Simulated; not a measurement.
# Monte Carlo simulation of the spins in GdRh₃B₂

GdRh₃B₂, hexagonal, space group P6/mmm (No. 191), a = 5.403 Å and c = 3.112 Å. Classical Heisenberg spins (768 of them), simulated by Monte Carlo with exchange couplings computed with LDA with a Hubbard term (U − J = 6.0 eV on Gd, a chosen value on which the result depends).

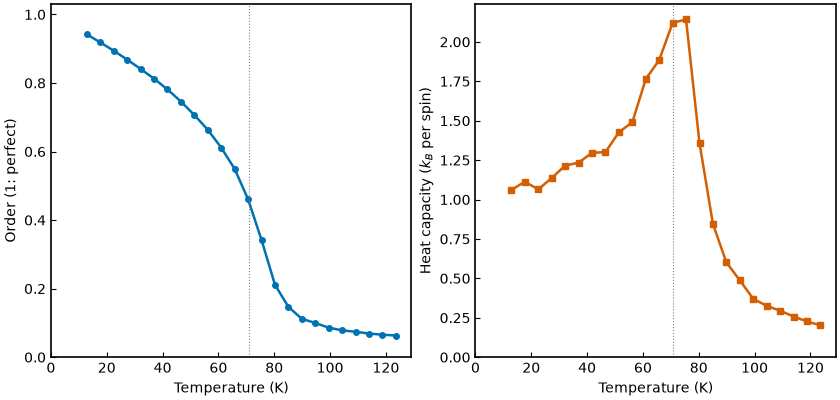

The heat capacity peaks near 71 K, where the ferromagnetic order breaks down; the grid of temperatures makes this uncertain by some 5 K. Mean-field theory with the same couplings puts the transition at 101 K, about 40 % higher, because it leaves out the fluctuations of neighbouring spins. Couplings and temperature belong to the order that was computed; the real material may order differently. Above the peak a little order remains because the simulated piece of crystal is finite, and the scatter of the points is statistical. Towards low temperature the heat capacity tends to one k_B per spin, not to zero: the spins are classical vectors.

Measured cost: 12 min on 4 threads of Arm Neoverse V1, shared host (SCF, exchange couplings and bands, from a saved state, LDA+U, spin-polarised, GdB2Rh3, 6 atoms, k-mesh 8×8×12, cutoff 420 eV). The earlier runs whose files it reads are not counted.
